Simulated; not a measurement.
# C4H16HfN4: single points with varied inputs

Aim: run C4H16HfN4 under a spread of inputs, and see what each costs and gives.

Computed with an electronic-structure code, Gaussian basis. Level: the settings change from run to run.

### Step 1. The relaxed structure

An earlier PBE0-D4 in a triple-zeta def2 set relaxation fixed the geometry. Hf takes a core potential in def2 sets; no spin-orbit term is included.

SMILES `C[NH][Hf]([NH]C)([NH]C)[NH]C`, 25 atoms, charge 0, spin multiplicity 1.

Atoms are counted from 1 here; the program's logs count them from 0.

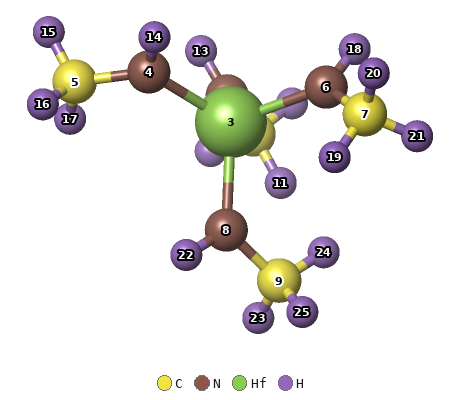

The geometry (carbon yellow, nitrogen brown, hafnium green, hydrogen purple); atoms are numbered from 1 in the order of the file.

### Step 2. r2SCANh/def2-TZVPP

Set apart from the defaults: a point charge of 0.50 e beside it, D4 dispersion.

in.yaml

```yaml
crystal:
  periodic: [false, false, false]
  atoms:
    - {symbol: C, position_ang: [-2.391696, -1.757549, 0.575885]}
    - {symbol: N, position_ang: [-1.376732, -0.945399, 1.209880]}
    - {symbol: Hf, position_ang: [0.125541, 0.174862, 0.372953]}
    - {symbol: N, position_ang: [1.647222, 0.351291, 1.728514]}
    - {symbol: C, position_ang: [2.336731, -0.784920, 2.303540]}
    - {symbol: N, position_ang: [-0.630670, 2.028078, -0.063959]}
    - {symbol: C, position_ang: [-0.170207, 2.966272, -1.065725]}
    - {symbol: N, position_ang: [0.811351, -0.636615, -1.383237]}
    - {symbol: C, position_ang: [0.015344, -0.808303, -2.580034]}
    - {symbol: H, position_ang: [-2.299227, -2.824249, 0.820135]}
    - {symbol: H, position_ang: [-2.312114, -1.679701, -0.513146]}
    - {symbol: H, position_ang: [-3.410521, -1.444727, 0.840909]}
    - {symbol: H, position_ang: [-1.431792, -1.021421, 2.218021]}
    - {symbol: H, position_ang: [2.002770, 1.224707, 2.090105]}
    - {symbol: H, position_ang: [2.236565, -0.836264, 3.395653]}
    - {symbol: H, position_ang: [3.408903, -0.797502, 2.067378]}
    - {symbol: H, position_ang: [1.918663, -1.719034, 1.909549]}
    - {symbol: H, position_ang: [-1.474660, 2.360357, 0.383614]}
    - {symbol: H, position_ang: [0.707793, 2.563098, -1.579134]}
    - {symbol: H, position_ang: [0.126285, 3.932248, -0.635700]}
    - {symbol: H, position_ang: [-0.924774, 3.167852, -1.837820]}
    - {symbol: H, position_ang: [1.754307, -0.974077, -1.520196]}
    - {symbol: H, position_ang: [-0.129762, -1.862486, -2.852423]}
    - {symbol: H, position_ang: [-0.983438, -0.380525, -2.433542]}
    - {symbol: H, position_ang: [0.444120, -0.296004, -3.451230]}
basis:
  gaussian: {orbitals: def2-TZVPP, point_charges: [{charge: 0.50, position_ang: [6.129, -0.577, 0.555]}]}
hamiltonian: {xc: {name: r2SCANh}, dispersion: d4}
```

Command:

```
$ dft run in.yaml --threads 4 --pin off --events-out ev --progress --plain --max-ram 46080MiB --backend cuda --devices 0, --max-vram 37GiB
```

Log:

```text
Functional definition: r2SCANh
  name "r2SCANh"
  cite "Bursch, Neugebauer, Ehlert & Grimme, J. Chem. Phys. 156, 134105 (2022) doi:10.1063/5.0086040"
  cite "Furness, Kaplan, Ning, Perdew & Sun, J. Phys. Chem. Lett. 11, 8208 (2020) doi:10.1021/acs.jpclett.0c02405"
  cite "Furness, Kaplan, Ning, Perdew & Sun, J. Phys. Chem. Lett. 11, 9248 (2020) doi:10.1021/acs.jpclett.0c03077"
  parent r2scan
  parameter a = 0.1
  parameter k0 = 0.174
  parameter k1 = 0.065
  parameter a1 = 4.9479
  exchange = (1 - a)*r2scan_x(k0 = k0, k1 = k1, a1 = a1) + a*exact_x
  correlation = r2scan_c
2642 factors; their error is unknown
mean field evaluation 1: about -11642.7812 eV, gradient 1.3e2 eV
mean field evaluation 2: about -11546.6972 eV, gradient 2.4e2 eV
mean field evaluation 4: about -11676.6576 eV, gradient 1.3e1 eV
mean field evaluation 8: about -11677.1261 eV, gradient 4.5e-1 eV
mean field evaluation 16: about -11677.1008 eV, gradient 3.4e-3 eV
mean field -11677.10076626 eV, -429.1255381369 hartree, gradient 7.9e-6 eV, S^2 0.000000; 0 other end points of the search recorded, 0 dependent functions left out
reference -11677.10078431 eV, -429.1255388002 hartree; 40, 40 occupied and 488, 488 virtual orbitals, 2642 factors
Total energy: -11677.27867048 eV, -429.1320759963 hartree
```

Run time: 3.7 s. Hardware: 1 × H100 (card shared with other runs) with 4 threads of AMD EPYC 7R13, shared host; peak host memory 1.2 GiB.

### Step 3. PBE/def2-TZVPD

Set apart from the defaults: charge +1, multiplicity 2, coordinates scaled by 0.96, D3(BJ) dispersion.

in.yaml

```yaml
crystal:
  periodic: [false, false, false]
  atoms:
    - {symbol: C, position_ang: [-2.296028, -1.687247, 0.552850]}
    - {symbol: N, position_ang: [-1.321663, -0.907583, 1.161484]}
    - {symbol: Hf, position_ang: [0.120519, 0.167868, 0.358035]}
    - {symbol: N, position_ang: [1.581333, 0.337239, 1.659373]}
    - {symbol: C, position_ang: [2.243262, -0.753523, 2.211398]}
    - {symbol: N, position_ang: [-0.605443, 1.946955, -0.061400]}
    - {symbol: C, position_ang: [-0.163399, 2.847621, -1.023096]}
    - {symbol: N, position_ang: [0.778897, -0.611151, -1.327908]}
    - {symbol: C, position_ang: [0.014730, -0.775971, -2.476833]}
    - {symbol: H, position_ang: [-2.207258, -2.711279, 0.787330]}
    - {symbol: H, position_ang: [-2.219630, -1.612513, -0.492620]}
    - {symbol: H, position_ang: [-3.274100, -1.386938, 0.807273]}
    - {symbol: H, position_ang: [-1.374520, -0.980564, 2.129300]}
    - {symbol: H, position_ang: [1.922659, 1.175718, 2.006501]}
    - {symbol: H, position_ang: [2.147103, -0.802813, 3.259827]}
    - {symbol: H, position_ang: [3.272547, -0.765602, 1.984683]}
    - {symbol: H, position_ang: [1.841916, -1.650272, 1.833167]}
    - {symbol: H, position_ang: [-1.415674, 2.265943, 0.368270]}
    - {symbol: H, position_ang: [0.679481, 2.460574, -1.515969]}
    - {symbol: H, position_ang: [0.121234, 3.774958, -0.610272]}
    - {symbol: H, position_ang: [-0.887783, 3.041138, -1.764307]}
    - {symbol: H, position_ang: [1.684134, -0.935113, -1.459389]}
    - {symbol: H, position_ang: [-0.124572, -1.787986, -2.738326]}
    - {symbol: H, position_ang: [-0.944101, -0.365304, -2.336200]}
    - {symbol: H, position_ang: [0.426355, -0.284164, -3.313181]}
basis:
  gaussian: {orbitals: def2-TZVPD}
total_charge: 1
magnetization: {spin_polarized: true, initial_magnetization: 1}
hamiltonian: {xc: {name: PBE}, dispersion: d3bj}
```

Launched as before.

Log:

```text
Functional definition: PBE
  name "PBE"
  cite "Perdew, Burke & Ernzerhof, Phys. Rev. Lett. 77, 3865 (1996) doi:10.1103/PhysRevLett.77.3865"
  parent pbe
  parameter kappa = 0.804
  parameter beta = 0.06672455060314922
  exchange = pbe_x(kappa = kappa, mu = beta*pi^2/3)
  correlation = pbe_c(beta = beta)
2595 factors; their error is unknown
mean field evaluation 1: about -11606.1055 eV, gradient 1.2e2 eV
mean field evaluation 2: about -11399.2743 eV, gradient 2.2e2 eV
mean field evaluation 4: about -11650.0720 eV, gradient 5.2e1 eV
mean field evaluation 8: about -11660.0580 eV, gradient 1.6e1 eV
mean field evaluation 16: about -11661.3057 eV, gradient 8.8e0 eV
mean field evaluation 32: about -11661.7334 eV, gradient 3.7e-4 eV
mean field evaluation 64: about -11661.7105 eV, gradient 4.7e-5 eV
mean field -11661.73339086 eV, -428.5607975073 hartree, gradient 1.1e-5 eV, S^2 0.753805; 5 other end points of the search recorded, 0 dependent functions left out
reference -11661.73346883 eV, -428.5608003725 hartree; 40, 39 occupied and 443, 444 virtual orbitals, 2595 factors
Total energy: -11662.34811516 eV, -428.5833882085 hartree
```

Wall time 19 s (1 × H100 (card shared with other runs) with 4 threads of AMD EPYC 7R13, shared host); peak host memory 1.3 GiB.

⟨S²⟩ 0.754.

### Step 4. HSE06/def2-mTZVP

This run has charge +1, multiplicity 2, high accuracy.

in.yaml

```yaml
crystal:
  periodic: [false, false, false]
  atoms:
    - {symbol: C, position_ang: [-2.391696, -1.757549, 0.575885]}
    - {symbol: N, position_ang: [-1.376732, -0.945399, 1.209880]}
    - {symbol: Hf, position_ang: [0.125541, 0.174862, 0.372953]}
    - {symbol: N, position_ang: [1.647222, 0.351291, 1.728514]}
    - {symbol: C, position_ang: [2.336731, -0.784920, 2.303540]}
    - {symbol: N, position_ang: [-0.630670, 2.028078, -0.063959]}
    - {symbol: C, position_ang: [-0.170207, 2.966272, -1.065725]}
    - {symbol: N, position_ang: [0.811351, -0.636615, -1.383237]}
    - {symbol: C, position_ang: [0.015344, -0.808303, -2.580034]}
    - {symbol: H, position_ang: [-2.299227, -2.824249, 0.820135]}
    - {symbol: H, position_ang: [-2.312114, -1.679701, -0.513146]}
    - {symbol: H, position_ang: [-3.410521, -1.444727, 0.840909]}
    - {symbol: H, position_ang: [-1.431792, -1.021421, 2.218021]}
    - {symbol: H, position_ang: [2.002770, 1.224707, 2.090105]}
    - {symbol: H, position_ang: [2.236565, -0.836264, 3.395653]}
    - {symbol: H, position_ang: [3.408903, -0.797502, 2.067378]}
    - {symbol: H, position_ang: [1.918663, -1.719034, 1.909549]}
    - {symbol: H, position_ang: [-1.474660, 2.360357, 0.383614]}
    - {symbol: H, position_ang: [0.707793, 2.563098, -1.579134]}
    - {symbol: H, position_ang: [0.126285, 3.932248, -0.635700]}
    - {symbol: H, position_ang: [-0.924774, 3.167852, -1.837820]}
    - {symbol: H, position_ang: [1.754307, -0.974077, -1.520196]}
    - {symbol: H, position_ang: [-0.129762, -1.862486, -2.852423]}
    - {symbol: H, position_ang: [-0.983438, -0.380525, -2.433542]}
    - {symbol: H, position_ang: [0.444120, -0.296004, -3.451230]}
basis:
  gaussian: {orbitals: def2-mTZVP}
total_charge: 1
magnetization: {spin_polarized: true, initial_magnetization: 1}
hamiltonian: {xc: {name: HSE06}}
accuracy: high
```

Command:

```
$ dft run in.yaml --threads 4 --pin off --events-out ev --progress --plain --max-ram 46080MiB --backend cpu
```

Log, shortened:

```text
Functional definition: HSE06
  name "HSE06"
  cite "Heyd, Scuseria & Ernzerhof, J. Chem. Phys. 118, 8207 (2003) doi:10.1063/1.1564060"
  cite "Krukau, Vydrov, Izmaylov & Scuseria, J. Chem. Phys. 125, 224106 (2006) doi:10.1063/1.2404663"
  cite "Heyd & Scuseria, J. Chem. Phys. 120, 7274 (2004) doi:10.1063/1.1668634"
  cite "Ernzerhof & Perdew, J. Chem. Phys. 109, 3313 (1998) doi:10.1063/1.476928"
  cite "Perdew, Burke & Ernzerhof, Phys. Rev. Lett. 77, 3865 (1996) doi:10.1103/PhysRevLett.77.3865"
  parent pbe
[...]
  # The whole range is PBE's own exchange, as in plane waves. The composition of these papers is wPBEh.
[...]
5087 factors; integrals over basis functions are off by at most 1.2e-7 eV
195 factors; integrals over basis functions are off by at most 4.2e-9 eV
[...]
mean field -11660.69576342 eV, -428.5226654022 hartree, gradient 8.3e-8 eV, S^2 0.771455; 9 other end points of the search recorded, 0 dependent functions left out
reference -11660.69576959 eV, -428.5226656288 hartree; 40, 39 occupied and 196, 197 virtual orbitals, 5087 factors
Total energy: -11660.69576959 eV, -428.5226656288 hartree
```

Wall time 86 s (4 threads of AMD EPYC 7R13, shared host); peak memory 2.8 GiB.

⟨S²⟩ 0.771.

### Step 5. RPBE/def2-TZVP

Options: D3(BJ) with three-body dispersion, high accuracy.

in.yaml, as its differences from that of step 4:

```diff
@@ -29,6 +29,5 @@
 basis:
-  gaussian: {orbitals: def2-mTZVP}
-total_charge: 1
-magnetization: {spin_polarized: true, initial_magnetization: 1}
-hamiltonian: {xc: {name: HSE06}}
+  gaussian: {orbitals: def2-TZVP}
+hamiltonian: {xc: {name: RPBE}, dispersion: d3bjatm}
 accuracy: high
+output: {forces: true}
```

Command:

```
$ dft run in.yaml --threads 4 --pin off --events-out ev --progress --plain --max-ram 46080MiB --backend cuda --devices 0, --max-vram 37GiB
```

Log, shortened:

```text
Functional definition: RPBE
  name "RPBE"
  cite "Hammer, Hansen & Nørskov, Phys. Rev. B 59, 7413 (1999) doi:10.1103/PhysRevB.59.7413"
  cite "Perdew, Burke & Ernzerhof, Phys. Rev. Lett. 77, 3865 (1996) doi:10.1103/PhysRevLett.77.3865"
[...]
7444 factors; integrals over basis functions are off by at most 4.0e-6 eV
[...]
mean field -11684.93485088 eV, -429.4134354367 hartree, gradient 2.4e-8 eV, S^2 0.000000; 0 other end points of the search recorded, 0 dependent functions left out
[...]
reference -11684.93485749 eV, -429.4134356794 hartree; 40, 40 occupied and 344, 344 virtual orbitals, 7444 factors
Total energy: -11687.94934862 eV, -429.5242161852 hartree
Atom 0 at    -2.391696    -1.757549     0.575885 Å, force    -0.069957    -0.059496    -0.099990 eV/Å
Atom 1 at    -1.376732    -0.945399     1.209880 Å, force     0.143645     0.165724    -0.045034 eV/Å
[...]
Atom 15 at     3.408903    -0.797502     2.067378 Å, force     0.273901    -0.008933    -0.055255 eV/Å
Atom 16 at     1.918663    -1.719034     1.909549 Å, force    -0.126347    -0.181711    -0.116677 eV/Å
Atom 17 at    -1.474660     2.360357     0.383614 Å, force    -0.295426     0.091455     0.163260 eV/Å
Atom 18 at     0.707793     2.563098    -1.579134 Å, force     0.192452    -0.127181    -0.088618 eV/Å
Atom 19 at     0.126285     3.932248    -0.635700 Å, force     0.073624     0.248949     0.102029 eV/Å
Atom 20 at    -0.924774     3.167852    -1.837820 Å, force    -0.188307     0.060403    -0.203421 eV/Å
Atom 21 at     1.754307    -0.974077    -1.520196 Å, force     0.330174    -0.110007    -0.024914 eV/Å
Atom 22 at    -0.129762    -1.862486    -2.852423 Å, force    -0.042401    -0.260484    -0.075353 eV/Å
Atom 23 at    -0.983438    -0.380525    -2.433542 Å, force    -0.199482     0.099758     0.079268 eV/Å
Atom 24 at     0.444120    -0.296004    -3.451230 Å, force     0.104923     0.125813    -0.226191 eV/Å
Dipole moment:     0.043839    -0.018529     0.072253 e Å
```

It took 9.5 s on 1 × H100 (card shared with other runs) with 4 threads of AMD EPYC 7R13, shared host; peak host memory 1.8 GiB.

Largest force 0.352 eV/Å, dipole 0.42 D.

### Step 6. SPW92/def2-SVPD

This run has unrestricted orbitals, atoms shaken by 0.03 Å.

in.yaml

```yaml
crystal:
  periodic: [false, false, false]
  atoms:
    - {symbol: C, position_ang: [-2.397663, -1.781321, 0.578606]}
    - {symbol: N, position_ang: [-1.365077, -0.987132, 1.237220]}
    - {symbol: Hf, position_ang: [0.170206, 0.197180, 0.363415]}
    - {symbol: N, position_ang: [1.579994, 0.328130, 1.739527]}
    - {symbol: C, position_ang: [2.305105, -0.768845, 2.343561]}
    - {symbol: N, position_ang: [-0.584699, 2.028530, -0.095342]}
    - {symbol: C, position_ang: [-0.133887, 2.958368, -1.106812]}
    - {symbol: N, position_ang: [0.776804, -0.663208, -1.379085]}
    - {symbol: C, position_ang: [0.015817, -0.882093, -2.576383]}
    - {symbol: H, position_ang: [-2.290003, -2.829272, 0.776868]}
    - {symbol: H, position_ang: [-2.359444, -1.655320, -0.537386]}
    - {symbol: H, position_ang: [-3.412208, -1.483873, 0.823802]}
    - {symbol: H, position_ang: [-1.390696, -1.052293, 2.250990]}
    - {symbol: H, position_ang: [1.973616, 1.202794, 2.124197]}
    - {symbol: H, position_ang: [2.215588, -0.805564, 3.439331]}
    - {symbol: H, position_ang: [3.413236, -0.796415, 2.036130]}
    - {symbol: H, position_ang: [1.913103, -1.714672, 1.908699]}
    - {symbol: H, position_ang: [-1.484785, 2.319522, 0.361340]}
    - {symbol: H, position_ang: [0.729392, 2.585928, -1.564670]}
    - {symbol: H, position_ang: [0.156872, 3.911532, -0.651342]}
    - {symbol: H, position_ang: [-0.947162, 3.141205, -1.870042]}
    - {symbol: H, position_ang: [1.721363, -0.930841, -1.468516]}
    - {symbol: H, position_ang: [-0.105843, -1.806648, -2.806688]}
    - {symbol: H, position_ang: [-1.018878, -0.405345, -2.402306]}
    - {symbol: H, position_ang: [0.435144, -0.272958, -3.472911]}
basis:
  gaussian: {orbitals: def2-SVPD}
magnetization: {spin_polarized: true, initial_magnetization: 0}
hamiltonian: {xc: {name: SPW92}}
output: {forces: true}
```

Launched as before.

Log, shortened:

```text
Functional definition: SPW92
  name "SPW92"
  cite "Dirac, Proc. Camb. Phil. Soc. 26, 376 (1930) doi:10.1017/S0305004100016108"
  cite "Slater, Phys. Rev. 81, 385 (1951) doi:10.1103/PhysRev.81.385"
  cite "Perdew & Wang, Phys. Rev. B 45, 13244 (1992) doi:10.1103/PhysRevB.45.13244"
[...]
2720 factors; their error is unknown
[...]
mean field -11577.71793869 eV, -425.4732865879 hartree, gradient 3.1e-5 eV, S^2 0.000000; 0 other end points of the search recorded, 0 dependent functions left out
[...]
reference -11577.71800933 eV, -425.4732891838 hartree; 40, 40 occupied and 283, 283 virtual orbitals, 2720 factors
Total energy: -11577.71800933 eV, -425.4732891838 hartree
Atom 0 at    -2.397663    -1.781321     0.578606 Å, force     1.161639     1.497892    -0.559501 eV/Å
Atom 1 at    -1.365077    -0.987132     1.237220 Å, force     0.371364     0.556957    -1.322008 eV/Å
[...]
Atom 15 at     3.413236    -0.796415     2.036130 Å, force    -0.822381     0.190976     0.475502 eV/Å
Atom 16 at     1.913103    -1.714672     1.908699 Å, force    -0.123191    -0.205228     0.267766 eV/Å
Atom 17 at    -1.484785     2.319522     0.361340 Å, force     0.807705    -0.161802    -0.400790 eV/Å
Atom 18 at     0.729392     2.585928    -1.564670 Å, force     1.884645    -0.942463    -1.297334 eV/Å
Atom 19 at     0.156872     3.911532    -0.651342 Å, force     0.038076     0.677159     0.083506 eV/Å
Atom 20 at    -0.947162     3.141205    -1.870042 Å, force     0.561073     0.053750     0.133654 eV/Å
Atom 21 at     1.721363    -0.930841    -1.468516 Å, force     1.899813    -0.656884    -0.264056 eV/Å
Atom 22 at    -0.105843    -1.806648    -2.806688 Å, force    -0.863241    -7.048471    -1.860177 eV/Å
Atom 23 at    -1.018878    -0.405345    -2.402306 Å, force     0.764811    -0.574501    -0.296284 eV/Å
Atom 24 at     0.435144    -0.272958    -3.472911 Å, force    -0.402175    -0.823492     0.799762 eV/Å
Dipole moment:     0.159709     0.043772     0.044904 e Å
```

Wall time 3.5 s (1 × H100 (card shared with other runs) with 4 threads of AMD EPYC 7R13, shared host); peak host memory 0.95 GiB.

Largest force 8.729 eV/Å, dipole 0.82 D, ⟨S²⟩ 0.000.

### Step 7. B3LYP/def2-TZVP

Options: the search for lower states set to off.

in.yaml

```yaml
crystal:
  periodic: [false, false, false]
  atoms:
    - {symbol: C, position_ang: [-2.391696, -1.757549, 0.575885]}
    - {symbol: N, position_ang: [-1.376732, -0.945399, 1.209880]}
    - {symbol: Hf, position_ang: [0.125541, 0.174862, 0.372953]}
    - {symbol: N, position_ang: [1.647222, 0.351291, 1.728514]}
    - {symbol: C, position_ang: [2.336731, -0.784920, 2.303540]}
    - {symbol: N, position_ang: [-0.630670, 2.028078, -0.063959]}
    - {symbol: C, position_ang: [-0.170207, 2.966272, -1.065725]}
    - {symbol: N, position_ang: [0.811351, -0.636615, -1.383237]}
    - {symbol: C, position_ang: [0.015344, -0.808303, -2.580034]}
    - {symbol: H, position_ang: [-2.299227, -2.824249, 0.820135]}
    - {symbol: H, position_ang: [-2.312114, -1.679701, -0.513146]}
    - {symbol: H, position_ang: [-3.410521, -1.444727, 0.840909]}
    - {symbol: H, position_ang: [-1.431792, -1.021421, 2.218021]}
    - {symbol: H, position_ang: [2.002770, 1.224707, 2.090105]}
    - {symbol: H, position_ang: [2.236565, -0.836264, 3.395653]}
    - {symbol: H, position_ang: [3.408903, -0.797502, 2.067378]}
    - {symbol: H, position_ang: [1.918663, -1.719034, 1.909549]}
    - {symbol: H, position_ang: [-1.474660, 2.360357, 0.383614]}
    - {symbol: H, position_ang: [0.707793, 2.563098, -1.579134]}
    - {symbol: H, position_ang: [0.126285, 3.932248, -0.635700]}
    - {symbol: H, position_ang: [-0.924774, 3.167852, -1.837820]}
    - {symbol: H, position_ang: [1.754307, -0.974077, -1.520196]}
    - {symbol: H, position_ang: [-0.129762, -1.862486, -2.852423]}
    - {symbol: H, position_ang: [-0.983438, -0.380525, -2.433542]}
    - {symbol: H, position_ang: [0.444120, -0.296004, -3.451230]}
basis:
  gaussian: {orbitals: def2-TZVP}
hamiltonian: {xc: {name: B3LYP}}
scf: {lower_state_search: off}
output: {forces: true}
```

The command is unchanged.

Log, shortened:

```text
Functional definition: B3LYP
  name "B3LYP"
  cite "Stephens, Devlin, Chabalowski & Frisch, J. Phys. Chem. 98, 11623 (1994) doi:10.1021/j100096a001"
  cite "Becke, Phys. Rev. A 38, 3098 (1988) doi:10.1103/PhysRevA.38.3098"
  cite "Lee, Yang & Parr, Phys. Rev. B 37, 785 (1988) doi:10.1103/PhysRevB.37.785"
  cite "Vosko, Wilk & Nusair, Can. J. Phys. 58, 1200 (1980) doi:10.1139/p80-159"
[...]
2417 factors; their error is unknown
[...]
mean field -11684.19433987 eV, -429.3862221587 hartree, gradient 7.3e-6 eV, S^2 0.000000; 0 other end points of the search recorded, 0 dependent functions left out
[...]
reference -11684.19477831 eV, -429.3862382711 hartree; 40, 40 occupied and 344, 344 virtual orbitals, 2417 factors
Total energy: -11684.19477831 eV, -429.3862382711 hartree
Atom 0 at    -2.391696    -1.757549     0.575885 Å, force    -0.236836    -0.182114    -0.135401 eV/Å
[...]
Atom 17 at    -1.474660     2.360357     0.383614 Å, force    -0.048199     0.022547     0.029253 eV/Å
Atom 18 at     0.707793     2.563098    -1.579134 Å, force    -0.027133     0.032400     0.012937 eV/Å
Atom 19 at     0.126285     3.932248    -0.635700 Å, force    -0.007309    -0.003984    -0.015342 eV/Å
Atom 20 at    -0.924774     3.167852    -1.837820 Å, force     0.010749     0.012952     0.008432 eV/Å
Atom 21 at     1.754307    -0.974077    -1.520196 Å, force     0.054341    -0.020279    -0.009468 eV/Å
Atom 22 at    -0.129762    -1.862486    -2.852423 Å, force     0.004388     0.020454    -0.010429 eV/Å
Atom 23 at    -0.983438    -0.380525    -2.433542 Å, force     0.035449    -0.026127    -0.019553 eV/Å
Atom 24 at     0.444120    -0.296004    -3.451230 Å, force    -0.006453    -0.019549     0.001710 eV/Å
Dipole moment:     0.043411    -0.023242     0.067364 e Å
Checks for a lower state left out: stability, starts, cluster_reference, orbital_swaps, neighbouring_geometries, increment
```

It took 3.1 s on 1 × H100 (card shared with other runs) with 4 threads of AMD EPYC 7R13, shared host; peak host memory 1 GiB.

Largest force 0.334 eV/Å, dipole 0.40 D.

(Continued in part 2 of 2.)
